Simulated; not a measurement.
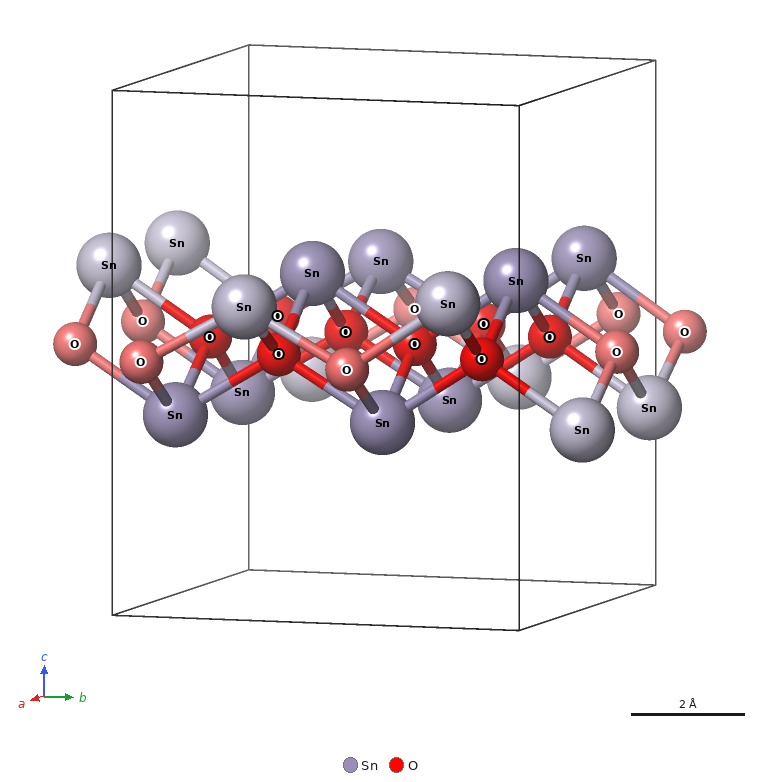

**Figure 1.** The structure as given in the input (ball-and-stick view of the cell of the calculation, with the vacuum cut short, seen slightly off an axis; neighbours outside the cell are drawn fainter).

# Single-point calculation of SnO (part 1 of 2)

The run: single-point calculation of SnO (slab, 16 atoms in the cell). Method and program: DFT PBE+D3(BJ), scalar-relativistic, plane waves, PAW, spin-polarised.

The structure derives from a Materials Project entry. It belongs to a series of runs on one base structure; here: the slab alone at its places under the adsorbate. Figures and captions count atoms from 1; the log counts them from 0 in places.

Input:
```yaml
crystal:
  lattice:
    - [7.6475844978, 0.0011958195, 0.0]
    - [-0.001273879, 7.6475844852, 0.0]
    - [0.0, 0.0, 21.7824179641]
  atoms:
    - { symbol: Sn, position: [0.3858391952, 0.1141608048, 0.3903940583] }
    - { symbol: Sn, position: [0.385849265, 0.6230569993, 0.3903861376] }
    - { symbol: Sn, position: [0.8769430007, 0.114150735, 0.3903861376] }
    - { symbol: Sn, position: [0.8769328986, 0.6230671014, 0.3903782328] }
    - { symbol: O, position: [0.1312454727, 0.115890922, 0.4434023876] }
    - { symbol: O, position: [0.1312453771, 0.6216181427, 0.4433769723] }
    - { symbol: O, position: [0.6312609917, 0.1173843915, 0.4456022168] }
    - { symbol: O, position: [0.6312608889, 0.620118138, 0.445595504] }
    - { symbol: O, position: [0.384109078, 0.3687545273, 0.4434023876] }
    - { symbol: O, position: [0.3826156085, 0.8687390083, 0.4456022168] }
    - { symbol: O, position: [0.8783818573, 0.3687546229, 0.4433769723] }
    - { symbol: O, position: [0.879881862, 0.8687391111, 0.445595504] }
    - { symbol: Sn, position: [0.1313569955, 0.3686430045, 0.4918715785], spin: 0.14 }
    - { symbol: Sn, position: [0.1313999712, 0.8686003711, 0.5007395377] }
    - { symbol: Sn, position: [0.6313996289, 0.3686000288, 0.5007395377] }
    - { symbol: Sn, position: [0.631408832, 0.868591168, 0.5011278654] }
basis:
  ecutwfc: 420.0
  fft_grid_basis: typed
kpoints:
  mp_grid: { grid: [4, 4, 1] }
hamiltonian:
  xc: pbe
  dispersion: d3bj
  pseudopotentials: { kind: paw }
scf:
  occupations: { method: gaussian, width: 0.05 }
output:
  forces: true
  eigenvalues: true
  populations: true
  write_density: true
  volumetric_format: npy
efield:
  axis: 3
  dipole_correction: true
  ramp_width: 0.04
magnetization:
  spin_polarized: true
```

Hardware: 4 threads of AMD EPYC (Zen 5), 16 GiB of memory available, shared host.

Launched with:
```bash
dft run input.yaml --threads 4 --pin off --max-ram 8847MiB --backend cpu --events-out ev --progress --plain --runs-dir out
```

What the program printed:
```
Engine: dft, x86_64-unknown-linux-gnu
Pseudopotentials: kind: paw
Pseudopotential: Sn, paw, valence charge 14, recommended cutoff 420 eV (normal), Sn.paw
Pseudopotential: O, paw, valence charge 6, recommended cutoff 420 eV (normal), O.paw
Functional definition: PBE
  parameter kappa = 0.804
  parameter beta = 0.06672455060314922
  exchange = pbe_x(kappa = kappa, mu = beta*pi^2/3)
  correlation = pbe_c(beta = beta)
Crystal: 16 atoms, lattice volume = 1273.957 Å³
Basis set: ecut = 420 eV, 24917 PW (Γ), exchange–correlation on 108×108×300 points (8 copies of the dense FFT grid, shifted against one another)
Bands: 97, of which v1, the nominal top of the filled ones, is band 80 counted from 1 (79 counted from 0)
Symmetry: 2 space group operations
k-points: 7 of 16 (time reversal used)
Non-local potential: Sn, projectors of the file, l = 0: 2, l = 1: 2, l = 2: 2, l = 3: 2
Non-local potential: O, projectors of the file, l = 0: 2, l = 1: 2, l = 2: 1
PAW form: soft (Blöchl's): semilocal exchange-correlation on the pseudo side does not see the compensation charge
PAW one-centre angular grid: Sn, 590 points (default); XC on 64 Gauss nodes
PAW one-centre angular grid: O, 110 points (default); XC on 64 Gauss nodes
Initial density: superposition of atomic densities (neutral atoms: chi_scale 0, normalization atom)
Starting moments: Σ|m| = 0.14 μB on 1 of 16 sites
Initial wavefunctions: pseudopotential atomic-orbital guess
Functional: x = pbe(κ = 0.804, μ = 0.2195149727645171), c = pbe(β = 0.06672455060314922)
SCF iter   1: F=—  HF=-52751.574636 eV  |F-HF|=—  |Δ(HF+E_count)|=         —  Δρ=3.25e-2 (↑3.25e-2 ↓3.25e-2)  dr2=6.57e1  dr2_m=1.25e-2  M=0.000 μB ∫|m|=0.007 μB  β_m=0.30  ethr=3.10e-3  p=0.000 e·Å  D=5.53e-7 V/Å  ΔV_dip=-0.00 eV  dr2_dipole=3.40e-5  V_vac-E_F(+/−)=5.59/5.59 eV  ⟨swp⟩=7.7  Hψ=5810  notcnv=0  defer=4
efield: sawtooth ramp at fractional position 0.9258 (placed from the atoms, in the widest stretch of the axis that holds none; the zero of the levels goes with the place), width 0.0400; the density the first Hamiltonian is built on has a dipole p = 0.000 e·Å; the dipole correction subtracts the counter field D = 5.53e-7 V/Å, which shifts the + side's vacuum level by -0.00 eV against the − side's; the planar-averaged density in the ramp window peaks in size at 1.3e-6 e/Å³
preconditioner: auto → Resta (q_TF=auto, 1.931 Å⁻¹)  ε∞=1.5  [insulator: Δε(μ)=3.599 eV  Ē_g=18.268 eV  σ=0.050 eV  W_gap=1.00  n_scr=176 (ndim 8)  ℏωp=13.2 eV  f_vac=0.696  D(μ)=0.00/eV (n_scr^D=0)  ε∞_Penn≈1.5  vacuum switching on, ρ_ref=2.4e-2 e/Å³]
spin=Collinear: Resta preconditioning applied to the charge; magnetization (m = ρ↑ − ρ↓) channel mixes plain (no charge-response kernel on spin).
SCF iter   2: F=—  HF=-52735.648377 eV  |F-HF|=—  |Δ(HF+E_count)|=    1.59e1  Δρ=8.87e-3 (↑8.82e-3 ↓8.87e-3)  dr2=2.71e0  dr2_m=6.19e-3  M=0.000 μB ∫|m|=0.007 μB  β_m=0.30  ethr=3.10e-3  p=0.005 e·Å  D=7.45e-4 V/Å  ΔV_dip=-0.02 eV  dr2_dipole=1.18e-6  V_vac-E_F(+/−)=3.86/3.87 eV  ⟨swp⟩=4.1  Hψ=2882  notcnv=0  defer=146  κ⁻¹=1.0e0(r=1)
SCF iter   3: F=—  HF=-52735.284582 eV  |F-HF|=—  |Δ(HF+E_count)|=   3.64e-1  Δρ=6.10e-3 (↑6.06e-3 ↓6.10e-3)  dr2=1.15e0  dr2_m=3.08e-3  M=0.000 μB ∫|m|=0.006 μB  β_m=0.30  ethr=1.70e-3  p=0.006 e·Å  D=8.79e-4 V/Å  ΔV_dip=-0.02 eV  dr2_dipole=1.57e-8  V_vac-E_F(+/−)=3.87/3.89 eV  ⟨swp⟩=2.0  Hψ=1653  notcnv=0  defer=146  κ⁻¹=6.1e-3(r=2)
SCF iter   4: F=—  HF=-52735.141897 eV  |F-HF|=—  |Δ(HF+E_count)|=   1.43e-1  Δρ=1.64e-3 (↑1.61e-3 ↓1.64e-3)  dr2=7.82e-2  dr2_m=1.53e-3  M=0.000 μB ∫|m|=0.004 μB  β_m=0.30  ethr=7.22e-4  p=0.006 e·Å  D=8.58e-4 V/Å  ΔV_dip=-0.02 eV  dr2_dipole=1.51e-7  V_vac-E_F(+/−)=3.81/3.83 eV  ⟨swp⟩=2.3  Hψ=2200  notcnv=0  defer=146  κ⁻¹=1.6e-4(r=3)
SCF iter   5: F=—  HF=-52735.142439 eV  |F-HF|=—  |Δ(HF+E_count)|=   5.42e-4  Δρ=3.63e-4 (↑3.63e-4 ↓3.63e-4)  dr2=6.79e-3  dr2_m=7.57e-4  M=0.000 μB ∫|m|=0.003 μB  β_m=0.30  ethr=4.89e-5  p=0.005 e·Å  D=7.43e-4 V/Å  ΔV_dip=-0.02 eV  dr2_dipole=4.17e-9  V_vac-E_F(+/−)=3.72/3.74 eV  ⟨swp⟩=2.0  Hψ=2424  notcnv=0  defer=146
Mixer restart at iter 5: flushing history
spin-set hold released at iteration 5 (site moments contracting): the magnetisation degrees of freedom join the quasi-Newton model from the next iteration; the mixer history was flushed
SCF iter   6: F=—  HF=-52735.141699 eV  |F-HF|=—  |Δ(HF+E_count)|=   7.40e-4  Δρ=2.45e-4 (↑2.44e-4 ↓2.45e-4)  dr2=1.56e-3  dr2_m=3.76e-4  M=0.000 μB ∫|m|=0.002 μB  β_m=0.44  ethr=4.24e-6  p=0.005 e·Å  D=7.49e-4 V/Å  ΔV_dip=-0.02 eV  dr2_dipole=3.93e-9  V_vac-E_F(+/−)=3.74/3.76 eV  ⟨swp⟩=2.9  Hψ=2572  notcnv=0  defer=146
density mixer auto → msr1: gapped (density of states about μ 0.02 of a free-electron gas's, 176 screened modes)
SCF iter   7: F=—  HF=-52735.142308 eV  |F-HF|=—  |Δ(HF+E_count)|=   6.09e-4  Δρ=1.29e-4 (↑1.22e-4 ↓1.29e-4)  dr2=5.03e-4  dr2_m=6.09e-5  M=0.000 μB ∫|m|=0.001 μB  β_m=0.46  ethr=9.72e-7  p=0.005 e·Å  D=7.65e-4 V/Å  ΔV_dip=-0.02 eV  dr2_dipole=4.98e-9  V_vac-E_F(+/−)=3.75/3.76 eV  ⟨swp⟩=2.9  Hψ=2298  notcnv=0  defer=146
SCF iter   8: F=—  HF=-52735.142459 eV  |F-HF|=—  |Δ(HF+E_count)|=   1.51e-4  Δρ=4.56e-5 (↑4.56e-5 ↓4.41e-5)  dr2=8.27e-5  dr2_m=7.45e-6  M=0.000 μB ∫|m|=0.001 μB  β_m=0.50  ethr=3.14e-7  p=0.005 e·Å  D=7.54e-4 V/Å  ΔV_dip=-0.02 eV  dr2_dipole=7.17e-10  V_vac-E_F(+/−)=3.75/3.77 eV  ⟨swp⟩=2.0  Hψ=1660  notcnv=0  defer=146
SCF iter   9: F=—  HF=-52735.142675 eV  |F-HF|=—  |Δ(HF+E_count)|=   2.16e-4  Δρ=6.50e-6 (↑6.49e-6 ↓6.50e-6)  dr2=1.61e-6  dr2_m=1.81e-7  M=0.000 μB ∫|m|=0.000 μB  β_m=0.73  ethr=5.17e-8  p=0.005 e·Å  D=7.57e-4 V/Å  ΔV_dip=-0.02 eV  dr2_dipole=5.53e-10  V_vac-E_F(+/−)=3.75/3.77 eV  ⟨swp⟩=2.0  Hψ=1806  notcnv=0  defer=146
SCF iter  10: F=—  HF=-52735.142678 eV  |F-HF|=—  |Δ(HF+E_count)|=   2.60e-6  Δρ=7.54e-6 (↑6.83e-6 ↓7.54e-6)  dr2=3.48e-6  dr2_m=1.11e-8  M=0.000 μB ∫|m|=0.000 μB  β_m=0.73  ethr=1.00e-9  p=0.005 e·Å  D=7.46e-4 V/Å  ΔV_dip=-0.02 eV  dr2_dipole=6.48e-9  V_vac-E_F(+/−)=3.75/3.77 eV  ⟨swp⟩=3.0  Hψ=2525  notcnv=0  defer=146
SCF iter  11: F=—  HF=-52735.142677 eV  |F-HF|=—  |Δ(HF+E_count)|=   5.28e-7  Δρ=1.91e-6 (↑1.91e-6 ↓1.51e-6)  dr2=1.30e-7  dr2_m=1.24e-9  M=0.000 μB ∫|m|=0.000 μB  β_m=0.60  ethr=1.00e-9  p=0.005 e·Å  D=7.54e-4 V/Å  ΔV_dip=-0.02 eV  dr2_dipole=3.75e-11  V_vac-E_F(+/−)=3.75/3.77 eV  ⟨swp⟩=2.0  Hψ=1772  notcnv=0  defer=146
iter 12 did not close the SCF: its close was put off for a magnetic moment that had not settled (scf_convergence_deferred on its scf_iter line)
SCF iter  12: F=-52735.142677 eV  HF=-52735.142677 eV  |F-HF|=3.66e-9  |Δ(HF+E_count)|=   1.76e-8  Δρ=3.32e-7 (↑3.30e-7 ↓3.32e-7)  dr2=6.11e-9  dr2_m=3.77e-10  M=0.000 μB ∫|m|=0.000 μB  β_m=0.58  ethr=6.25e-11  p=0.005 e·Å  D=7.57e-4 V/Å  ΔV_dip=-0.02 eV  dr2_dipole=3.85e-10  V_vac-E_F(+/−)=3.75/3.77 eV  ⟨swp⟩=18.1  Hψ=6887  notcnv=0
SCF iter  13: F=-52735.142677 eV  HF=-52735.142677 eV  |F-HF|=8.08e-10  |Δ(HF+E_count)|=  1.46e-10  Δρ=1.79e-7 (↑1.79e-7 ↓1.28e-7)  dr2=1.10e-9  dr2_m=1.12e-10  M=0.000 μB ∫|m|=0.000 μB  ethr=3.82e-12  p=0.005 e·Å  D=7.53e-4 V/Å  ΔV_dip=-0.02 eV  dr2_dipole=1.74e-10  V_vac-E_F(+/−)=3.75/3.77 eV  ⟨swp⟩=1.7  Hψ=3756  notcnv=0
SCF 1 converged in 13 iterations: F = -52735.142677 eV  dr2 = 1.10e-9
  greatest PAW one-centre occupation: 0.994 electrons in one spin orbital (limit 2), on the Sn atom at site 12 (counted from 0), in its partial waves of l = 2
```

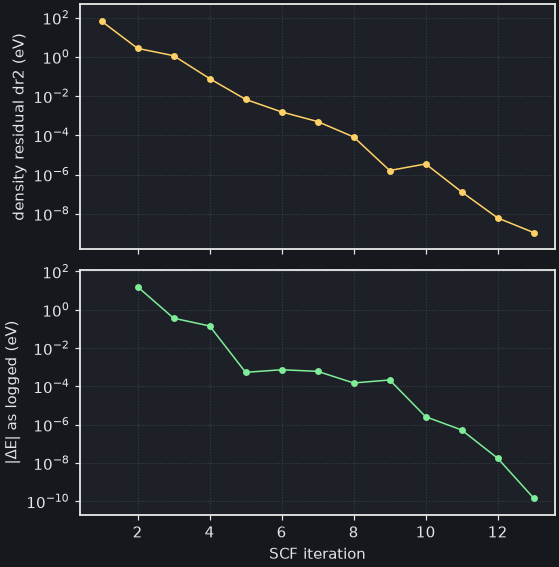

**Figure 2.** Convergence of the self-consistent field: density residual dr2 and size of the energy change against the SCF iteration. The residual comes down, with one marked jump up, by a factor of about 2, at step 10.

```
WARN: the starting moments were not kept: the SCF closed with an absolute magnetisation of 1.3e-5 μB, where they sum to 0.14 μB in size (1 site). That is at most 0.1 of that sum. Measured as dr2_m measures the in/out step, that magnetisation stands 2.3e-11 eV from none, at or under the dr2_threshold of 1.0e-7 eV: it is no larger than a step whose dr2_m would equal this threshold. The system may hold no moment; this SCF shows only that its start led to no more than that. To try another start: raise the starting moments (crystal.atoms[].spin, magnetization.per_species, magnetization.initial_magnetization, or on a non-collinear deck that types none of these the spinor_matrix: blocks that start its atoms; where the total moment is fixed, keep their sum and leave initial_magnetization as it is; typed ones take the place of any that the run laid by itself, positive ones on a crystal's lanthanoids without a Hubbard term where scf.initial_density.shell_occupations: [] is typed) or, if the notice of its spin-set hold's release reads "site moments contracting" or "site moments show no strong build", lengthen the hold (scf.mixing.spin_hold: { on: { confirm: 4 } }). Each may lead to a state that holds a moment. A second SCF, from the converged charge density, with the starting moments and any scf.initial_density.shell_occupations laid on it anew, would have followed, and was not run: the deck does not ask for one (magnetization.retry_lost_moments is false, the default). To let it run, set magnetization.retry_lost_moments: true and run the deck again, where that key's refused combinations let it; where memory then withholds it, that run's warning says so.
SCF converged after 13 iterations
Magnetization: 0.0000 μB (80.0000 up, 80.0000 down)
Absolute magnetization: 0.0000 μB (∫|ρ↑−ρ↓|, with the PAW one-centre terms)
Spin contamination: 0.0000 ħ² per cell (⟨S²⟩ above its minimum at these occupations)
Per-site moments (μB) at R_I (Å): [(4.825475889897327e-8, 0.919557523553518), (4.826070316625054e-8, 0.9195270325989415), (4.826070318946687e-8, 0.9195270325989421), (4.893039436986304e-8, 0.9202571753495985), (-1.466973268337893e-6, 0.908524334501441), (-1.4662008989588304e-6, 0.909251362673212), (3.559500606411972e-8, 0.9195575235535185), (3.3493802544766684e-8, 0.9195270325989415), (-1.466973268281672e-6, 0.908524334501441), (3.559500606513813e-8, 0.919557523553518), (-1.466200898997957e-6, 0.9092513626732123), (3.349380259652564e-8, 0.9195270325989421), (1.1729989112777397e-7, 0.908524334501441), (5.735863455962347e-8, 0.9341892457182881), (5.735863463657968e-8, 0.9341892457182881), (1.7751716360210268e-9, 0.929181701822248)]
Free energy (F): -52735.142677 eV
Harris-Foulkes:  -52735.142677 eV  (|F-HF|=8.08e-10)
Internal energy: -52735.142677 eV  (E = F + TS)
E sigma→0 (E₀):  -52735.142677 eV
Fermi energy:    -0.630094 eV
Dipole field:    D = 0.000760 V/Å  (p = 0.005352 e·Å, saw-weighted, corrected)
Work function:   Φ+ = 3.7500 eV   Φ− = 3.7665 eV
Levels:          The Fermi level and band energies are counted from a zero that moves with the ramp; work functions are not
```

Time and hardware: the PBE+D3(BJ) single point behind this (16 atoms in its input) took 20 s (wall time) on 4 threads of AMD EPYC 9R45 (Zen 5). The machine was shared, and the program was a development build.
